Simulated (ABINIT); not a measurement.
**AlP (P6_3mc): G0W0 with ABINIT, start to end**

Aim: the G0W0 gap of AlP (P6_3mc) on LDA, step by step.

Program: ABINIT 10.8.3. Level of theory: LDA and many-body steps on it, plane waves. Results are calculated unless marked as measured.

## 1. The starting structure

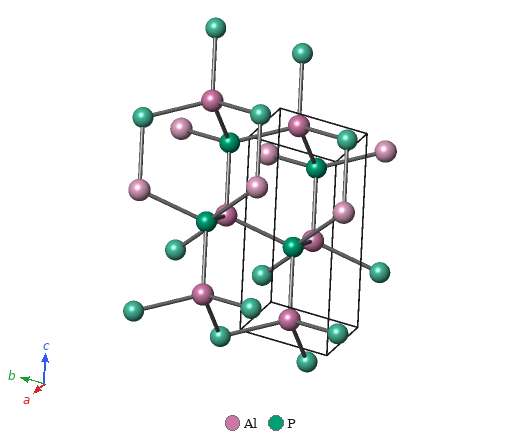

Start, viewed from a free direction; aluminium pink, phosphorus teal. 1×2×1 cells are drawn. Some periodic images of atoms are drawn too.

The cell and positions are those that the Materials Project relaxed with its own functionals (PBE, PBE+U or r2SCAN), kept fixed. This is not the form that AlP usually takes at ambient conditions.

## 2. Ground state

This step: ABINIT 10.8.3; DFT, LDA, plane waves, norm-conserving pseudopotentials.

The ground-state density comes first.

File run.abi:

```
acell 3*1.0 Angstrom
rprim 
  3.863482788917 0.000000000021 0.000000000000
  -1.931741394477 3.345874242275 0.000000000000
  0.000000000000 0.000000000000 6.341443150000
ntypat 2
znucl 13 15
natom 4
typat 1 1 2 2
xred 
  0.333333333333 0.666666666667 0.000069000000
  0.666666666667 0.333333333333 0.500069000000
  0.333333333333 0.666666666667 0.374931000000
  0.666666666667 0.333333333333 0.874931000000
pp_dirpath "pseudos"
pseudos "Al.upf, P.upf"
ecut 18
ngkpt 6 6 4
nshiftk 1
shiftk 0 0 0
kptopt 1
chksymbreak 0
nband 14
occopt 1
tolvrs 1e-10
nstep 60
prtwf 0
optforces 0
optstress 0
indata_prefix "in"
outdata_prefix "out"
tmpdata_prefix "tmp"
```

Run with:

```bash
> OMP_NUM_THREADS=1 mpirun -n 4 abinit run.abi > log
```

Numbers of over 12 decimals in the logs are rounded to 6 here.

The program printed:

```text
.Version 10.8.3 of ABINIT. v10.8.2 released Aug 2026.

 Symmetries : space group P6_3 m c (#186); Bravais hP (primitive hexag.)
================================================================================
 Values of the parameters that define the memory need of the present run
     intxc =       0    ionmov =       0      iscf =       7    lmnmax =       6
     lnmax =       6     mgfft =      48  mpssoang =       3    mqgrid =    3001
     natom =       4  nloc_mem =       1    nspden =       1   nspinor =       1
    nsppol =       1      nsym =      12    n1xccc =    2501    ntypat =       2
    occopt =       1   xclevel =       1
-    mband =          14        mffmem =           1         mkmem =           6
       mpw =        2040          nfft =       43200          nkpt =          21
================================================================================
  Rough estimation (10% accuracy) of disk space for files :
================================================================================

--------------------------------------------------------------------------------
------------- Echo of variables that govern the present computation ------------
--------------------------------------------------------------------------------
 -outvars: echo values of preprocessed input variables --------
            acell      1.8897261259E+00  1.8897261259E+00  1.8897261259E+00 Bohr

      chksymbreak           0
             ecut      1.80000000E+01 Hartree
-          fftalg         312

              ixc       -1012
              kpt      0.00000000E+00  0.00000000E+00  0.00000000E+00
                       1.66666667E-01  0.00000000E+00  0.00000000E+00
                       3.33333333E-01  0.00000000E+00  0.00000000E+00
                       5.00000000E-01  0.00000000E+00  0.00000000E+00
                       1.66666667E-01  1.66666667E-01  0.00000000E+00
                       3.33333333E-01  1.66666667E-01  0.00000000E+00
                       3.33333333E-01  3.33333333E-01  0.00000000E+00
                       0.00000000E+00  0.00000000E+00  2.50000000E-01
                       1.66666667E-01  0.00000000E+00  2.50000000E-01
   [... 10 further rows ...]
                       3.33333333E-01  1.66666667E-01  5.00000000E-01
                       3.33333333E-01  3.33333333E-01  5.00000000E-01
         kptrlatt        6    0    0      0    6    0      0    0    4
          kptrlen      4.38055462E+01
P           mkmem           6
            natom           4
            nband          14
            ngfft          30      30      48
             nkpt          21
            nstep          60
             nsym          12
           ntypat           2
              occ      2.000000  2.000000  2.000000  2.000000  2.000000  2.000000
                       2.000000  2.000000  0.000000  0.000000  0.000000  0.000000
                       0.000000  0.000000
        optforces           0
        optstress           0
            prtwf           0
            rprim      3.8634827889E+00  2.1000000000E-11  0.0000000000E+00
[...]
spgroup         186

           tolvrs      1.00000000E-10

             xred      3.3333333333E-01  6.6666666667E-01  6.9000000000E-05
[...]
znucl       13.00000   15.00000

================================================================================

 chkinp: Checking input parameters for consistency.

================================================================================
== DATASET  1 ==================================================================
-   mpi_nproc: 4, omp_nthreads: 1 (-1 if OMP is not activated)

--- !DatasetInfo
iteration_state: {dtset: 1, }
dimensions: {natom: 4, nkpt: 21, mband: 14, nsppol: 1, nspinor: 1, nspden: 1, mpw: 2040, }
cutoff_energies: {ecut:  18.0, pawecutdg:  -1.0, }
electrons: {nelect:   1.60000000E+01, charge:   0.00000000E+00, occopt:   1.00000000E+00, tsmear:   1.00000000E-02, }

 Real(R)+Recip(G) space primitive vectors, cartesian coordinates (Bohr,Bohr^-1):
 R(1)=  7.3009244  0.0000000  0.0000000  G(1)=  0.1369690  0.0790791  0.0000000
 R(2)= -3.6504622  6.3227860  0.0000000  G(2)=  0.0000000  0.1581581  0.0000000
 R(3)=  0.0000000  0.0000000 11.9835908  G(3)=  0.0000000  0.0000000  0.0834474
 Unit cell volume ucvol=  5.5318870E+02 bohr^3
 Angles (23,13,12)=  9.00000000E+01  9.00000000E+01  1.20000000E+02 degrees

 getcut: wavevector=  0.0000  0.0000  0.0000  ngfft=  30  30  48
         ecut(hartree)=     18.000   => boxcut(ratio)=   2.09726

--- Pseudopotential description ------------------------------------------------
- Al Generated using ONCVPSP code by D. R. Hamann
- 13.00000   3.00000  180309                  znucl, zion, pspdat
12 -1012 2 -1 1854                            pspcod,pspxc,lmax,lloc,mmax
     nproj     2     2     2
  pspatm : epsatm=    0.57439143
         --- l  ekb(1:nproj) -->
[...]
pspatm: atomic psp has been read  and splines computed

- P Generated using ONCVPSP code by D. R. Hamann
- 15.00000   5.00000  180309                  znucl, zion, pspdat
12 -1012 2 -1 1298                            pspcod,pspxc,lmax,lloc,mmax
     nproj     2     2     2
  pspatm : epsatm=    7.03163270
         --- l  ekb(1:nproj) -->
[...]
pspatm: atomic psp has been read  and splines computed

   2.43392772E+02                                ecore*ucvol(ha*bohr**3)
--------------------------------------------------------------------------------

_setup2: Arith. and geom. avg. npw (full set) are    2017.549    2017.524

================================================================================

--- !BeginCycle
iteration_state: {dtset: 1, }
solver: {iscf: 7, nstep: 60, nline: 4, wfoptalg: 0, }
tolerances: {tolvrs: 1.00E-10, }

     iter   Etot(hartree)      deltaE(h)  residm     vres2
 ETOT  1  -18.689663703246    -1.869E+01 3.163E-02 6.203E+01
 ETOT  2  -18.721524742044    -3.186E-02 3.513E-03 3.530E+00
 ETOT  3  -18.723003949257    -1.479E-03 1.949E-03 7.741E-02
 ETOT  4  -18.723018159561    -1.421E-05 1.001E-03 2.440E-03
 ETOT  5  -18.723018478810    -3.192E-07 3.430E-04 1.858E-05
 ETOT  6  -18.723018482142    -3.331E-09 2.347E-04 7.434E-07
 ETOT  7  -18.723018482305    -1.635E-10 1.176E-04 2.797E-08
 ETOT  8  -18.723018482310    -5.056E-12 7.467E-05 2.877E-10
 ETOT  9  -18.723018482310    -1.208E-13 5.698E-05 5.407E-12

 At SCF step    9       vres2   =  5.41E-12 < tolvrs=  1.00E-10 =>converged.

--- !ResultsGS
iteration_state: {dtset: 1, }
comment   : Summary of ground state results
lattice_vectors:
- [  7.3009244,   0.0000000,   0.0000000, ]
- [ -3.6504622,   6.3227860,   0.0000000, ]
- [  0.0000000,   0.0000000,  11.9835908, ]
lattice_lengths: [   7.30092,    7.30092,   11.98359, ]
lattice_angles: [ 90.000,  90.000, 120.000, ] # degrees, (23, 13, 12)
lattice_volume:   5.5318870E+02
convergence: {deltae: -1.208E-13, res2:  5.407E-12, residm:  5.698E-05, diffor:  0.000E+00, }
etotal    :  -1.87230185E+01
entropy   :   0.00000000E+00
fermie    :   1.51598032E-01
cartesian_stress_tensor: null
pressure_GPa: null
xred      :
- [  3.3333E-01,   6.6667E-01,   6.9000E-05, Al]
- [  6.6667E-01,   3.3333E-01,   5.0007E-01, Al]
- [  3.3333E-01,   6.6667E-01,   3.7493E-01,  P]
- [  6.6667E-01,   3.3333E-01,   8.7493E-01,  P]
cartesian_forces: null
force_length_stats: {min: null, max: null, mean: null, }

 Integrated electronic density in atomic spheres:
 ------------------------------------------------
 Atom  Sphere_radius  Integrated_density
[...]
4        2.00000          2.86935543
================================================================================

 ----iterations are completed or convergence reached----

 Mean square residual over all n,k,spin=   56.690E-08; max=  56.981E-06
 reduced coordinates (array xred) for    4 atoms
       0.333333333333      0.666666666667      0.000069000000
       0.666666666667      0.333333333333      0.500069000000
       0.333333333333      0.666666666667      0.374931000000
       0.666666666667      0.333333333333      0.874931000000
 rms dE/dt=  0.0000E+00; max dE/dt=  0.0000E+00; dE/dt below (all hartree)
    1       0.000000000000      0.000000000000      0.000000000000
    2       0.000000000000      0.000000000000      0.000000000000
    3       0.000000000000      0.000000000000      0.000000000000
    4       0.000000000000      0.000000000000      0.000000000000

 cartesian coordinates (angstrom) at end:
    1     -1.233e-11     2.230583     0.00043756
    2      1.931741     1.115291     3.171159
    3     -1.233e-11     2.230583     2.377604
    4      1.931741     1.115291     5.548325
 length scales=  1.889726125908  1.889726125908  1.889726125908 bohr
              =  1.000000000000  1.000000000000  1.000000000000 angstroms
 prteigrs : about to open file out_EIG
 Fermi (or HOMO) energy (hartree) =   0.15160   Average Vxc (hartree)=  -0.33886
 Eigenvalues (hartree) for nkpt=  21  k points:
 kpt#   1, nband= 14, wtk=  0.00694, kpt=  0.0000  0.0000  0.0000 (reduced coord)
  -0.27416   -0.21250   -0.05647    0.11733    0.11733    0.14737    0.15160    0.15160
   0.23453    0.26361    0.30418    0.30418    0.32185    0.36178
 prteigrs : prtvol=0 or 1, do not print more k-points.

--- !EnergyTerms
iteration_state     : {dtset: 1, }
comment             : Components of total free energy in Hartree
kinetic             :  6.78105737474038E+00
hartree             :  1.86523138593988E+00
xc                  : -6.33473146079858E+00
Ewald energy        : -1.73758656400517E+01
psp_core            :  4.39981459546920E-01
local_psp           : -7.09670090191855E+00
non_local_psp       :  2.99800930023131E+00
total_energy        : -1.87230184823103E+01
total_energy_eV     : -5.09479287612787E+02
band_energy         : -2.48497237169410E-01

== END DATASET(S) ==============================================================
================================================================================

 -outvars: echo values of variables after computation  --------
           etotal     -1.8723018482E+01
            nband          14
             nkpt          21
          spgroup         186
 [... the other variables as echoed above ...]

 Calculation completed.
```

Wall time 8.2 s (4 MPI ranks of Arm Neoverse V1, shared host); peak memory 0.27 GiB; 32 s of CPU time.

This step gave:

```
total energy               : -509.4793 eV
gap                        : 1.808 eV
k of the valence top       : 0, 0, 0
k of the conduction bottom : 0.5, 0, 0
least direct gap           : 2.257 eV
```

The gap is indirect, with the least direct gap 0.45 eV higher.

(Part 1 of 3 ends here.)

[Paths, hosts, dates, memory and timing lines, banners, echoed tables and standing remarks are left out of the program output.]

[Logs are printed without paths, hosts, clocks, repeated set-up lines and the standing remarks that a program may print on its own settings, such as how far it seeks lower states.]

[Runs of the session that timed out or met a known fault of the program may be left out.]

[Hosts, paths, dates, database ids (printed as entryN), source tags and the programs' standing remarks are cut or masked in the printed files.]

[G0W0 gaps are taken among the corrected bands and points alone; a level outside them can change the order at an edge.]

[Where the unnamed code stands beside ABINIT at settings called matched, ABINIT's density can come from a denser mesh and the files from another edition; pairs whose starting gaps differed by over 0.03 eV were left out, so agreement reads better than it is.]
